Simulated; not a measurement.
# LiMg− (triplet): trial inputs and their diagnosis at distance Li1–Mg2 = 9.852 Å

4 inputs are run for LiMg− (triplet) as typed; the log has to tell whether the result can be used and what must change.

The runs use an electronic-structure code, Gaussian basis; the settings change from run to run.

38 further runs of the same task are left out: 21 for a known fault of the program, 10 that didn't finish, 7 set aside as unsound or not needed.

## 1. What is computed

The geometry derives from a PBE0/def2-TZVPD stationary point (not a proven minimum). One bond is set to the value named and the two fragments are kept rigid.

2 atoms, charge -1, spin multiplicity 3.

Atoms are counted from 1 here; the program's logs count them from 0.

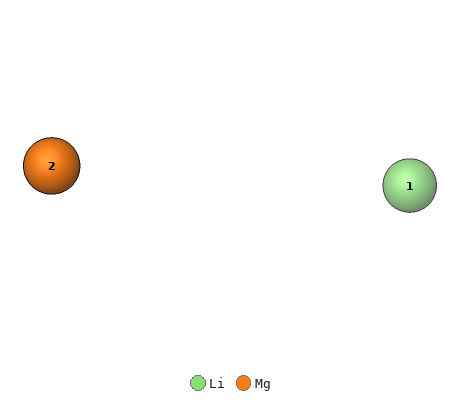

The structure; lithium green, magnesium orange; atoms are numbered from 1 in the order of the file.

## 2. Input 1

in.yaml reads:

```yaml
crystal:
  periodic: [false, false, false]
  atoms:
    - {symbol: Li, position_ang: [0.000000, 0.000000, 0.000000]}
    - {symbol: Mg, position_ang: [0.000000, 0.000000, 9.852000]}
basis:
  gaussian: {orbitals: cc-pVDZ}
total_charge: -1
magnetization: {spin_polarized: false, initial_magnetization: 2}
correlation: {method: fic_mrcisd_q_relaxed, electrons: outside_noble_gas, active_space: {window: {electrons: 4, orbitals: 3}, states: [{multiplicity: 3, weights: [1, 1, 0.5, 1]}]}}
accuracy: high
```

Started as:

```
> dft run in.yaml --threads 1 --pin off --events-out ev --progress --plain --max-ram 2393MiB
```

Log:

```text
Functional definition: HF
  name "HF"
  cite "Fock, Z. Phys. 61, 126 (1930) doi:10.1007/BF01340294"
  parent pbe
  exchange = exact_x
  correlation = 0
550 factors; integrals over basis functions are off by at most 2.9e-9 eV
mean field evaluation 1: about -5633.1854 eV, gradient 2.3e0 eV
mean field evaluation 2: about -5633.1915 eV, gradient 2.3e0 eV
mean field evaluation 4: about -5633.2839 eV, gradient 1.4e0 eV
mean field evaluation 8: about -5632.6079 eV, gradient 2.9e0 eV
mean field evaluation 16: about -5633.3451 eV, gradient 1.0e-8 eV
mean field evaluation 32: about -5633.3586 eV, gradient 2.2e-8 eV
mean field evaluation 64: about -5633.3586 eV, gradient 7.2e-4 eV
mean field evaluation 96: about -5633.3451 eV, gradient 3.5e-6 eV
mean field evaluation 128: about -5633.3582 eV, gradient 1.6e-1 eV
mean field -5633.35861461 eV, -207.0221106594 hartree, gradient 3.9e-9 eV, S^2 2.000000; 14 other end points of the search recorded, 0 dependent functions left out
reference -5633.35861461 eV, -207.0221106594 hartree; 9, 7 occupied and 23, 25 virtual orbitals, 550 factors
Error: 4 states are sought, and the space of determinants holds 3 states of this symmetry and spin
```

Run time: 0.54 s. Hardware: 1 thread of Arm Neoverse V2, shared host.

What is wrong: The run stopped with an error. It says: «4 states are sought, and the space of determinants holds 3 states of this symmetry and spin». Cure: ask for fewer states or enlarge the space.

## 3. Input 2

in.yaml reads:

```yaml
crystal:
  periodic: [false, false, false]
  atoms:
    - {symbol: Li, position_ang: [0.000000, 0.000000, 0.000000]}
    - {symbol: Mg, position_ang: [0.000000, 0.000000, 9.852000]}
basis:
  gaussian: {orbitals: aug-cc-pVDZ}
total_charge: -1
correlation: {method: fic_mrcisd_q, electrons: outside_noble_gas, active_space: {window: {electrons: 4, orbitals: 4}}}
magnetization: {spin_polarized: true, initial_magnetization: 2}
```

The command is unchanged.

Log:

```text
Error: invalid value for `correlation.active_space`: it starts from restricted Hartree–Fock orbitals; set hamiltonian.xc: hf without magnetization.spin_polarized
```

Run time: 0.03 s. Hardware: 1 thread of Arm Neoverse V2, shared host.

**Diagnosis.** The run was refused. An active space is asked on unrestricted orbitals. Cure: drop spin_polarized: true.

## 4. Input 3

in.yaml reads:

```yaml
crystal:
  periodic: [false, false, false]
  atoms:
    - {symbol: Li, position_ang: [0.000000, 0.000000, 0.000000]}
    - {symbol: Mg, position_ang: [0.000000, 0.000000, 9.852000]}
basis:
  gaussian: {orbitals: pcseg-2, fitting: {mean_field: def2-universal-jkfit}}
total_charge: -1
magnetization: {spin_polarized: false, initial_magnetization: 2}
correlation: {method: sc_nevpt2, electrons: all, active_space: {window: {electrons: 2, orbitals: 200}}}
```

Same command.

Log:

```text
Functional definition: HF
  name "HF"
  cite "Fock, Z. Phys. 61, 126 (1930) doi:10.1007/BF01340294"
  parent pbe
  exchange = exact_x
  correlation = 0
163 factors; integrals over basis functions are off by at most 3.4e-1 eV
mean field evaluation 1: about -5632.9585 eV, gradient 2.5e0 eV
mean field evaluation 2: about -5631.9904 eV, gradient 4.0e0 eV
mean field evaluation 4: about -5633.0085 eV, gradient 1.2e0 eV
mean field evaluation 8: about -5633.0377 eV, gradient 5.3e-2 eV
mean field evaluation 16: about -5633.0423 eV, gradient 9.4e-3 eV
mean field evaluation 32: about -5631.9251 eV, gradient 4.3e0 eV
mean field evaluation 64: about -5632.4336 eV, gradient 9.9e-1 eV
mean field evaluation 96: about -5633.0378 eV, gradient 6.4e-4 eV
mean field -5633.04231915 eV, -207.0104870154 hartree, gradient 7.1e-6 eV, S^2 2.000000; 14 other end points of the search recorded, 0 dependent functions left out
reference -5633.04231915 eV, -207.0104870154 hartree; 9, 7 occupied and 25, 27 virtual orbitals, 163 factors
Error: 2 electrons in 200 orbitals form no window around the highest filled level of the reference
```

Run time: 0.27 s. Hardware: 1 thread of Arm Neoverse V2, shared host.

**Diagnosis.** The run stopped with an error. The active window can't be built from these electrons and orbitals. To mend it, choose counts that fit the spin, the electrons and the basis.

## 5. Input 4

in.yaml reads:

```yaml
crystal:
  periodic: [false, false, false]
  atoms:
    - {symbol: Li, position_ang: [0.000000, 0.000000, 0.000000]}
    - {symbol: Mg, position_ang: [0.000000, 0.000000, 9.852000]}
basis:
  gaussian: {orbitals: def2-SVPD}
total_charge: -1
magnetization: {spin_polarized: true, initial_magnetization: 8}
correlation: {method: bccd_t, electrons: all}
```

Launched as before.

Log, shortened:

```text
Functional definition: HF
  name "HF"
  cite "Fock, Z. Phys. 61, 126 (1930) doi:10.1007/BF01340294"
  parent pbe
[...]
322 factors; integrals over basis functions are off by at most 1.8e-4 eV
[...]
mean field -5519.53512623 eV, -202.8391746135 hartree, gradient 2.5e-6 eV, S^2 20.000022; 30 other end points of the search recorded, 0 dependent functions left out
determinant -5519.53512623 eV, -202.8391746135 hartree, with singles and doubles -5520.14252207 eV, -202.8614959989 hartree
determinant -5519.53507454 eV, -202.8391727143 hartree, with singles and doubles -5520.14251954 eV, -202.8614959060 hartree
determinant -5519.53435698 eV, -202.8391463441 hartree, with singles and doubles -5520.14155681 eV, -202.8614605266 hartree
determinant -5519.50524068 eV, -202.8380763401 hartree, with singles and doubles -5520.11218727 eV, -202.8603812156 hartree
[...]
determinant -5519.50518951 eV, -202.8380744596 hartree, with singles and doubles -5520.11408076 eV, -202.8604508003 hartree
determinant -5519.17731443 eV, -202.8260252727 hartree, with singles and doubles -5519.68073848 eV, -202.8445257652 hartree
determinant -5519.17726695 eV, -202.8260235277 hartree, with singles and doubles -5519.68061862 eV, -202.8445213605 hartree
determinant -5519.17122701 eV, -202.8258015639 hartree, with singles and doubles -5519.67657514 eV, -202.8443727653 hartree
determinant -5519.11896923 eV, -202.8238811261 hartree, with singles and doubles -5519.68623507 eV, -202.8447277612 hartree
reference -5519.53512623 eV, -202.8391746135 hartree; 12, 4 occupied and 21, 29 virtual orbitals, 322 factors
second order -0.40999844 eV of doubles, -0.00000000 eV of singles
cycle   1  -0.60932727 eV  change    2.1e-4 eV  update   1.9e-3
[...]
cycle   6  -0.60906520 eV  change   -2.2e-6 eV  update   1.9e-5
perturbative correction -0.00503804 eV, -0.0001851447 hartree
Total energy: -5520.14922947 eV, -202.8617424913 hartree
```

Run time: 17 s. Hardware: 1 thread of Arm Neoverse V2, shared host.

What is wrong: The run converged, which proves nothing about the input. Far too many unpaired electrons are asked for. Its energy belongs to the state of multiplicity 9, not to the triplet that was meant. To mend it, set initial_magnetization to that of the wanted state.

## 6. Summary

| input | level | ended | cause | time |
| --- | --- | --- | --- | --- |
| 1 | MRCISD+Q(relaxed)(4,3)/cc-pVDZ | stopped by an error | 4 states are sought, and the space of determinants holds 3 states of this symmetry and spin | 0.54 s |
| 2 | MRCISD+Q(4,4)/aug-cc-pVDZ | refused | an active space is asked on unrestricted orbitals | 0.03 s |
| 3 | NEVPT2(2,200)/pcseg-2 | stopped by an error | the active window can't be built from these electrons and orbitals | 0.27 s |
| 4 | BCCD(T) on UHF/def2-SVPD | converged | far too many unpaired electrons are asked for | 17 s |

2 stopped by an error, 1 refused, 1 converged. The input that converges on a wrong geometry or spin is the dangerous one: no error points at it, so geometry and ⟨S²⟩ have to be checked.
